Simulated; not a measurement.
# Phonons of ZnS (Wurtzite-2H, P6_3mc) against volume, part 3 of 3

Aim: how do the optical modes of ZnS (Wurtzite-2H, P6_3mc) move with volume?

DFT LDA, scalar-relativistic, plane waves, PAW; PAW set soft_1.

So far, mean high-frequency dielectric constant: step 4 (zone-centre response at rest) 6.10.

The database entry behind the starting cell differs from later determinations by our own check (about 0.4 % short), so it need not match the best structure at ambient conditions.

### Step 6. Zone-centre modes of the member: 1.06 times the volume at rest

The zone-centre modes follow for 1.06 times the volume at rest, with the response to a field.

input.yaml reads:

```yaml
crystal:
  lattice:
    - [3.8137697336, 0.0, 0.0]
    - [-1.9068848668, 3.3028214735, 0.0]
    - [0.0, 0.0, 6.2557841584]
  atoms:
    - { symbol: S, position: [0.3333333333, 0.6666666667, 0.3797624124] }
    - { symbol: S, position: [0.6666666667, 0.3333333333, 0.8797624124] }
    - { symbol: Zn, position: [0.3333333333, 0.6666666667, 0.0052375876] }
    - { symbol: Zn, position: [0.6666666667, 0.3333333333, 0.5052375876] }
kpoints:
  mp_grid: { grid: [12, 12, 8] }
hamiltonian:
  xc: lda
  pseudopotentials: { kind: paw, paw: { folder: soft_1 }, xc_functional: pbe }
scf:
  occupations: { method: fixed }
output:
  eigenvalues: true
phonons:
  method: dfpt
  dielectric: true
  rigid_motions: translations
```

Run with:

```
dft run input.yaml --threads 8 --pin off --max-ram 16384MiB --backend cpu --events-out ev --progress --plain --runs-dir out
```

Numbers of over 12 decimals in the logs are rounded to 6 here.

Output:

```text
[...]
Crystal: 4 atoms, lattice volume = 78.799 Å³
Basis set: ecut = 420 eV, 1521 PW (Γ), exchange–correlation on 54×54×96 points (8 copies of the dense FFT grid, shifted against one another)
Bands: 22, of which v1, the nominal top of the filled ones, is band 18 counted from 1 (17 counted from 0)
Symmetry: 12 space group operations
k-points: 320 of 1152 (irreducible under 2 space group operations, time reversal used)
[...]
SCF iter   1: F=—  HF=-8235.013201 eV  |F-HF|=—  |Δ(HF+E_count)|=         —  Δρ=3.81e-2  dr2=6.74e-1  ethr=3.10e-3  ⟨swp⟩=5.1  Hψ=34666  notcnv=0  defer=620
[...]
SCF iter  10: F=-8234.807864 eV  HF=-8234.807864 eV  |F-HF|=1.82e-12  |Δ(HF+E_count)|=  5.06e-10  Δρ=3.57e-7  dr2=8.57e-11  ethr=1.00e-12  ⟨swp⟩=8.6  Hψ=59088  notcnv=0
SCF 1 converged in 10 iterations: F = -8234.807864 eV  dr2 = 8.57e-11
[...]
Bands: 19, of which v1, the nominal top of the filled ones, is band 18 counted from 1 (17 counted from 0)
k-points: 168 of 1152 (irreducible under 4 space group operations, time reversal used)
[...]
Eigensolver: Dense (168 Hₖ)
SCF iter   1: F=—  HF=-8234.804983 eV  |F-HF|=—  |Δ(HF+E_count)|=         —  Δρ=1.15e-4  dr2=1.60e-6  ethr=1.00e-1
[...]
SCF iter   4: F=-8234.804984 eV  HF=-8234.804984 eV  |F-HF|=1.03e-8  |Δ(HF+E_count)|=   1.38e-7  Δρ=4.50e-6  dr2=4.06e-9  ethr=2.33e-10
SCF 1 converged in 4 iterations: F = -8234.804984 eV  dr2 = 4.06e-9
[...]
SCF converged after 10 iterations
Free energy (F): -8234.807864 eV
[...]
Internal energy: -8234.807864 eV  (E = F + TS)
E sigma→0 (E₀):  -8234.807864 eV
Fermi energy:    5.527309 eV
[...]
--- Band table (eV; the first three rows and the last of 320) ---
  k-point 0: bands = [... 14 lower, 4.6247, 5.4456, 5.5273, 5.5273, 7.4534, 8.4007, 11.6593, 11.6593]
  k-point 1: bands = [... 14 lower, 4.6561, 5.0655, 5.4894, 5.4894, 7.7926, 8.4398, 11.6820, 11.6820]
  k-point 2: bands = [... 14 lower, 4.7467, 4.7467, 5.3834, 5.3834, 8.3892, 8.5518, 11.5958, 11.7586]
  k-point 319: bands = [... 14 lower, 2.9429, 2.9429, 4.0538, 4.0538, 9.7945, 9.7945, 11.6621, 11.6621]
[...]
ASR residual: 2.634e-4 → 0.000e0 eV/Å²; symmetrization residual: 1.541e-5 eV/Å²
  ASR residual per site (eV/Å²): 1.99e-5 1.99e-5 2.63e-4 2.63e-4
[...]
ε∞ (high-frequency dielectric tensor):
        6.089287     0.000000     0.000000
        0.000000     6.089287     0.000000
        0.000000     0.000000     6.206276
  ε⁰ (static dielectric tensor: ions relaxed, cell fixed):
        9.113617    -0.000000     0.000000
       -0.000000     9.113617     0.000000
        0.000000     0.000000     9.742523
  ε⁰ − ε∞ (ionic part):
        3.024330    -0.000000     0.000000
       -0.000000     3.024330     0.000000
        0.000000     0.000000     3.536247
[...]
Born effective charges Z* (e; rows j = field, columns β = displacement):
    site 0:
        -1.91599    0.00000    0.00000
         0.00000   -1.91599   -0.00000
        -0.00000    0.00000   -2.02191
    site 1:
        -1.91599   -0.00000    0.00000
        -0.00000   -1.91599    0.00000
         0.00000    0.00000   -2.02191
    site 2:
         1.91599   -0.00000    0.00000
         0.00000    1.91599   -0.00000
        -0.00000   -0.00000    2.02191
    site 3:
         1.91599    0.00000   -0.00000
        -0.00000    1.91599    0.00000
        -0.00000    0.00000    2.02191
  Z* charge neutrality: 1.516e-3 e pre-enforcement
  solved inside a basis spanned on kpoints, on 12×12×8 k-points, its susceptibility summed on 20×20×10: ε∞ is read to err by 1.7e-2, Z* by 1.3e-2 e (field_mesh: kpoints solves on kpoints); Z* is corrected for what the basis lacks
  optical modes at Γ without the LO–TO term, one row a degenerate level:
      ω (cm⁻¹)  modes    IR ((D/Å)²/amu)
         75.28      2             0.0000
        188.57      1             0.0000
        259.07      1             8.7689
        265.47      2            15.7484
        268.65      2             0.0000
        320.63      1             0.0000
  optical modes at Γ + LO–TO along q̂ = [1.0000, 0.0000, 0.0000]:
      ω (cm⁻¹)  modes    IR ((D/Å)²/amu)
         75.28      2             0.0000
        188.57      1             0.0000
        259.07      1             8.7689
        265.47      1             7.8742
        268.65      2             0.0000
        320.63      1             0.0000
        324.77      1             7.8742
  optical modes at Γ + LO–TO along q̂ = [0.0000, 1.0000, 0.0000]:
      ω (cm⁻¹)  modes    IR ((D/Å)²/amu)
         75.28      2             0.0000
        188.57      1             0.0000
        259.07      1             8.7689
        265.47      1             7.8742
        268.65      2             0.0000
        320.63      1             0.0000
        324.77      1             7.8742
  optical modes at Γ + LO–TO along q̂ = [0.0000, 0.0000, 1.0000]:
      ω (cm⁻¹)  modes    IR ((D/Å)²/amu)
         75.28      2             0.0000
        188.57      1             0.0000
        265.47      2            15.7484
        268.65      2             0.0000
        320.63      1             0.0000
        324.59      1             8.7689
```

It took 1.8 min on 8 threads of Arm Neoverse V1, shared host; peak memory 2.7 GiB.

This step gave:

- sum-rule residual before enforcement: 2.63e-4 eV/Å²
- miss of the charge sum rule: 0.001516 e
- estimated error of the dielectric tensor: 0.01721
- estimated error of the Born charges: 0.01318 e
- highest optical mode at the zone centre (no LO-TO term): 320.6 cm⁻¹
- lowest optical zone-centre mode: 75.28 cm⁻¹
- mean high-frequency dielectric constant: 6.128
- largest Born charge (third of the trace): -1.951 e
- mean static dielectric constant: 9.323
- top of the zone-centre spectrum with the field: 324.8 cm⁻¹

Without the LO-TO term. Patterns of degenerate modes are one choice out of their space. The modes at Γ (shares of kinetic energy by element, %):

```tsv
mode	frequency (cm⁻¹)	symmetry	S %	Zn %
1	0.0	acoustic	33	67
2	0.0	acoustic	33	67
3	0.0	acoustic	33	67
4	75.3	E2	24	76
5	75.3	E2	24	76
6	188.6	B1	2	98
7	259.1	A1	67	33
8	265.5	E1	67	33
9	265.5	E1	67	33
10	268.6	E2	76	24
11	268.6	E2	76	24
12	320.6	B1	98	2
```

Transverse modes. Lines of the infrared spectrum (strongest = 100):

```tsv
position (cm⁻¹)	label	relative intensity
75	E2	0.0
189	B1	0.0
259	A1	56
266	E1	100
269	E2	0.0
321	B1	0.0
```

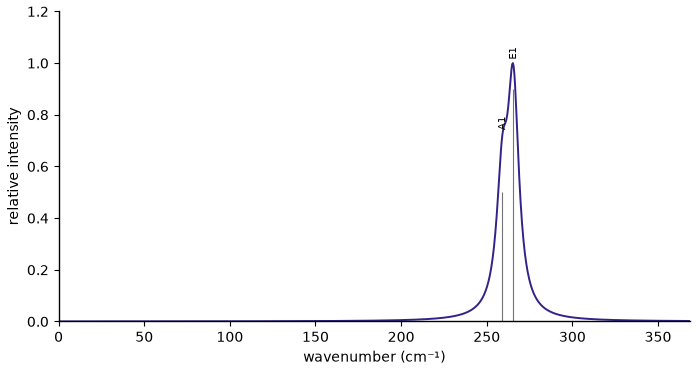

The infrared spectrum, broadened with Lorentzians of width 8 cm⁻¹; bars mark the lines.

Without the LO-TO term the lowest optical mode is real, 75.3 cm⁻¹, and the highest lies at 320.6 cm⁻¹.

### Step 7. A member of the series: 0.9 times the volume at rest

The cell is set to 0.9 times the volume at rest, and shape and atoms relax at that volume.

input.yaml, the sections that differ from step 6:

```yaml
crystal:
  lattice:
    - [3.6041068942, 0.0, 0.0]
    - [-1.8020534471, 3.1212481283, 0.0]
    - [0.0, 0.0, 5.9474665663]
  atoms:
    - { symbol: S, position: [0.3333333333, 0.6666666667, 0.3786933308] }
    - { symbol: S, position: [0.6666666667, 0.3333333333, 0.8786933308] }
    - { symbol: Zn, position: [0.3333333333, 0.6666666667, 0.0063066692] }
    - { symbol: Zn, position: [0.6666666667, 0.3333333333, 0.5063066692] }
output:
  forces: true
  stress: true
  eigenvalues: true
relax:
  adjacent_minimum: "off"
  f_tol: 0.001
  max_steps: 60
  cell: { stress_tol: 0.01, fix: [volume] }
# kpoints, hamiltonian, scf: as in step 6
# phonons: removed
```

Output:

```text
[...]
Crystal: 4 atoms, lattice volume = 66.905 Å³
Basis set: ecut = 420 eV, 1291 PW (Γ)
Bands: 22, of which v1, the nominal top of the filled ones, is band 18 counted from 1 (17 counted from 0)
Symmetry: 12 space group operations
[...]
k-points: 95 of 1152 (time reversal used)
[...]
--- Relaxed structure (5 steps of the walk, 5 accepted, 1 SCFs on fresh bases) ---
[...]
cell:  # Å, volume = 66.9049 Å³
    - [3.602244, 0.0, 0]
    - [-1.801122, 3.119635, 0]
    - [0, 0.0, 5.953620]
  atoms:
    - { symbol: S, position: [0.333333, 0.666667, 0.378441] }
    - { symbol: S, position: [0.666667, 0.333333, 0.878441] }
    - { symbol: Zn, position: [0.333333, 0.666667, 0.00655897] }
    - { symbol: Zn, position: [0.666667, 0.333333, 0.506559] }
[key lines of the parts left out:]
SCF converged after 6 iterations
Free energy (F): -8234.631629 eV
Fermi energy:    7.879653 eV
P = ⅓ Tr σ = 11.4208 GPa (114.208 kbar)
```

Wall time 14 s (8 threads); peak memory 0.55 GiB.

Step by step:

```tsv
step	energy less that of the first step (eV)	largest force component (eV/Å)	pressure (GPa)	volume (Å³)
1	0.0000	0.0083	11.43	66.90
2	0.0000	0.0078	11.43	66.90
3	0.0000	0.0046	11.42	66.90
4	0.0000	0.0025	11.42	66.90
5	0.0000	0.0000	11.42	66.90
6*	0.0000	0.0000	11.42	66.90
```

Relaxation steps marked * repeat the geometry before them on a plane-wave basis chosen anew for their cell, so energy and pressure can jump there.

The run keeps the 12 symmetry operations that it works with, so distortions that break them were not tested.

```tsv
conventional cell, symmetrised	before	after	change
a (Å)	3.604	3.602	-0.1 %
b (Å)	3.604	3.602	-0.1 %
c (Å)	5.947	5.954	+0.1 %
volume (Å³/atom)	16.73	16.73	-0.0 %
```

The relaxed structure:

```xyz
4
Lattice="3.6022 0.0000 0.0000 -1.8011 3.1196 0.0000 0.0000 0.0000 5.9536" Properties=species:S:1:pos:R:3 pbc="T T T"
S     0.0000    2.0798    2.2531
S     1.8011    1.0399    5.2299
Zn    0.0000    2.0798    0.0390
Zn    1.8011    1.0399    3.0159
```

This step gave:

| Quantity | Value |
| --- | --- |
| pressure | 11.42 GPa |
| gap on the k-mesh | 2.660 eV |
| volume per atom | 16.73 Å³ |

The largest force component left is 0.0096 meV/Å, at a pressure of 11.42 GPa.

### Step 8. Zone-centre modes of the member: 0.9 times the volume at rest

The zone-centre modes follow for 0.9 times the volume at rest, with the response to a field.

input.yaml, the sections that differ from step 7:

```yaml
crystal:
  lattice:
    - [3.6022437899, 0.0, 0.0]
    - [-1.801121895, 3.1196346327, 0.0]
    - [0.0, 0.0, 5.9536202952]
  atoms:
    - { symbol: S, position: [0.3333333333, 0.6666666667, 0.3784410344] }
    - { symbol: S, position: [0.6666666667, 0.3333333333, 0.8784410344] }
    - { symbol: Zn, position: [0.3333333333, 0.6666666667, 0.0065589656] }
    - { symbol: Zn, position: [0.6666666667, 0.3333333333, 0.5065589656] }
output:
  eigenvalues: true
phonons:
  method: dfpt
  dielectric: true
  rigid_motions: translations
# kpoints, hamiltonian, scf: as in step 7
# relax: removed
```

Output:

```text
[...]
Crystal: 4 atoms, lattice volume = 66.905 Å³
Basis set: ecut = 420 eV, 1291 PW (Γ), exchange–correlation on 50×50×80 points (8 copies of the dense FFT grid, shifted against one another)
Bands: 22, of which v1, the nominal top of the filled ones, is band 18 counted from 1 (17 counted from 0)
Symmetry: 12 space group operations
k-points: 320 of 1152 (irreducible under 2 space group operations, time reversal used)
[...]
optical modes at Γ + LO–TO along q̂ = [1.0000, 0.0000, 0.0000]:
      ω (cm⁻¹)  modes    IR ((D/Å)²/amu)
[...]
optical modes at Γ + LO–TO along q̂ = [0.0000, 1.0000, 0.0000]:
      ω (cm⁻¹)  modes    IR ((D/Å)²/amu)
[...]
optical modes at Γ + LO–TO along q̂ = [0.0000, 0.0000, 1.0000]:
      ω (cm⁻¹)  modes    IR ((D/Å)²/amu)
[...]
347.24      2            11.9907
        357.53      2             0.0000
        395.98      1             6.7990
        406.60      1             0.0000
[key lines of the parts left out:]
SCF converged after 10 iterations
Free energy (F): -8234.631629 eV
Fermi energy:    7.879651 eV
```

The job ended after 92 s (8 threads; peak memory 2.2 GiB; 11 min of CPU time).

This step gave:

```
sum-rule residual before enforcement                    : 2.85e-4 eV/Å²
miss of the charge sum rule                             : 9.07e-4 e
estimated error of the dielectric tensor                : 0.01769
estimated error of the Born charges                     : 0.01331 e
highest optical mode at the zone centre (no LO-TO term) : 406.6 cm⁻¹
lowest optical zone-centre mode                         : 53.91 cm⁻¹
mean high-frequency dielectric constant                 : 6.162
largest Born charge (third of the trace)                : -1.708 e
mean static dielectric constant                         : 7.809
top of the zone-centre spectrum with the field          : 406.6 cm⁻¹
```

Without the LO-TO term. Patterns of degenerate modes are one choice out of their space. Modes at Γ, with each element's share of the kinetic energy:

```tsv
mode	frequency (cm⁻¹)	symmetry	S %	Zn %
1	0.0	acoustic	33	67
2	0.0	acoustic	33	67
3	0.0	acoustic	33	67
4	53.9	E2	29	71
5	53.9	E2	29	71
6	220.6	B1	7	93
7	347.2	E1	67	33
8	347.2	E1	67	33
9	349.7	A1	67	33
10	357.5	E2	71	29
11	357.5	E2	71	29
12	406.6	B1	93	7
```

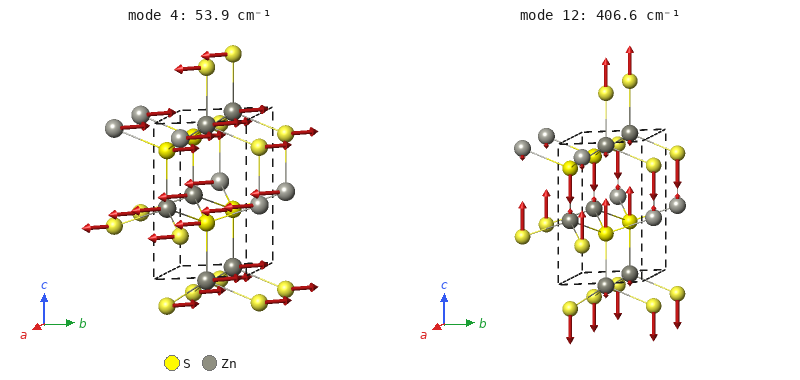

Displacement patterns of modes 4 and 12 at Γ; arrows are exaggerated. 2×1×1 cells are drawn. Some periodic images of atoms are drawn too.

Transverse modes. Infrared lines, with heights relative to the strongest:

```tsv
position (cm⁻¹)	label	relative intensity
54	E2	0.0
221	B1	0.0
347	E1	100
350	A1	57
358	E2	0.0
407	B1	0.0
```

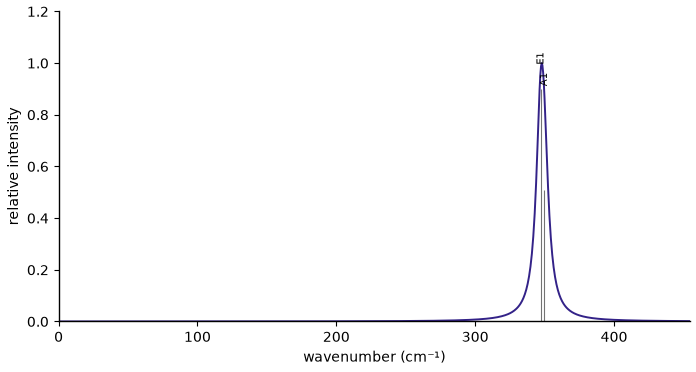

The infrared spectrum, broadened with Lorentzians of width 8 cm⁻¹; bars mark the lines.

Without the LO-TO term the lowest optical mode is real, 53.9 cm⁻¹, and the highest lies at 406.6 cm⁻¹.

### Step 9. The series together

The members are set side by side, also those not shown above.

Each row is one cell with its response, relaxed at fixed volume as far as symmetry leaves anything free; energies are extrapolated to zero smearing, and E0 is that at rest; the axis is the Cartesian z axis of the cell; shape and atoms are relaxed in each cell where symmetry leaves them free. State of the crystal along the series:

```tsv
volume ratio	V (Å³/atom)	pressure (GPa)	E - E0 (meV/atom)	first cell vector (Å)	third cell vector (Å)	gap on mesh (eV)	ε∞ along the axis	ε∞ across the axis, mean	ε0 along the axis	ε0 across the axis, mean	largest Born charge in size, a third of the trace (e)	top mode with the field, highest of q along x, y and z (cm⁻¹)
0.9	16.73	11.42	60.22	3.602	5.954	2.66	6.277	6.104	8.05	7.689	1.708	406.6
0.92	17.1	8.611	37.05	3.631	5.991	2.562	6.248	6.085	8.195	7.813	1.743	393.8
0.94	17.47	6.093	20.04	3.658	6.029	2.465	6.226	6.071	8.359	7.952	1.776	381.7
0.96	17.84	3.836	8.572	3.686	6.067	2.37	6.209	6.062	8.54	8.105	1.808	370.2
0.98	18.21	1.812	2.062	3.712	6.105	2.277	6.198	6.059	8.739	8.274	1.838	359.3
0.99	18.4	0.8802	0.5053	3.725	6.124	2.231	6.194	6.058	8.847	8.363	1.853	353.9
1	18.59	-0.002843	0	3.738	6.143	2.186	6.194	6.06	8.96	8.459	1.868	348.9
1.02	18.96	-1.631	1.931	3.764	6.181	2.097	6.191	6.065	9.198	8.659	1.897	339.9
1.04	19.33	-3.092	7.442	3.789	6.218	2.01	6.197	6.075	9.458	8.877	1.924	332.1
1.06	19.7	-4.403	16.16	3.814	6.256	1.926	6.206	6.089	9.742	9.114	1.951	324.8
```

Without the LO-TO term; each mode is tracked from rest by its pattern, and modes that stay within 0.3 cm⁻¹ of each other stand once; shape and atoms are relaxed in each cell where symmetry leaves them free. Optical modes along the series:

```tsv
V (Å³/atom)	mode 4 E2 (cm⁻¹)	mode 6 B1 (cm⁻¹)	mode 7 A1 (cm⁻¹)	mode 8 E1 (cm⁻¹)	mode 10 E2 (cm⁻¹)	mode 12 B1 (cm⁻¹)
16.73	53.91	220.6	349.7	347.2	357.5	406.6
17.1	58.63	216.1	336.4	335.7	345	393.8
17.47	62.49	211.8	323.8	324.6	332.9	381.7
17.84	65.68	207.7	311.8	313.8	321.3	370.2
18.21	68.34	203.7	300.3	303.5	310	359.3
18.4	69.53	201.7	294.7	298.5	304.6	353.9
18.59	70.57	199.8	289.4	293.5	299.1	348.9
18.96	72.44	196	278.8	283.8	288.6	339
19.33	74	192.3	268.8	274.5	278.5	329.6
19.7	75.28	188.6	259.1	265.5	268.6	320.6
```

From cubic fits (parabolas where under five rows exist) of ln ω and P against ln V through the rows within about 4 % of rest: γ = −d ln ω / d ln V and dω/dP = γ ω / B. Slopes at rest:

```tsv
mode	fitted frequency at rest (cm⁻¹)	Grüneisen parameter γ	dω/dP (cm⁻¹/GPa)
mode 4 E2	70.6	-1.44	-1.18
mode 6 B1	199.8	0.96	2.23
mode 7 A1	289.3	1.85	6.23
mode 8 E1	293.5	1.68	5.72
mode 10 E2	299.1	1.79	6.22
mode 12 B1	348.8	1.45	5.89
```

### Step 10. Summary of results

```yaml
members: 10
highest_optical_mode_at_the_zone_centre_no_lo_to_term_at_rest: 348.9 cm⁻¹
bulk_modulus_at_rest: 86.0 GPa
mode_7_a1_gamma: 1.85
mode_8_e1_gamma: 1.68
mode_10_e2_gamma: 1.79
mode_12_b1_gamma: 1.45
```

**Reading.** The series spans -4.4 to 11.4 GPa, and the slope at rest gives a bulk modulus of 86 GPa. Among the modes in the table of slopes γ runs from -1.44 (mode 4 E2) to 1.85 (mode 7 A1). A negative γ means that the mode softens under pressure. ε∞ along z is 6.19 at rest, with d ln ε∞ / d ln V = -0.03. One k mesh and one cutoff serve the ground states and modes of all volumes; the field response picks its own mesh. These are harmonic frequencies at zero temperature: anharmonic shifts, linewidths and thermal expansion are left out. The PAW files were made for PBE; the program adapts parts of them to the functional of the run, but their partial waves stay those of PBE, an approximation that was not tested in this session. Only the zone centre was solved, so an instability at another wavevector cannot show here.

[Logs are printed without paths, hosts, clocks, repeated set-up lines and the standing remarks that a program may print on its own settings, such as how far it seeks lower states.]

[Hosts, paths, dates, database ids (printed as entryN), source tags and the programs' standing remarks are cut or masked in the printed files.]
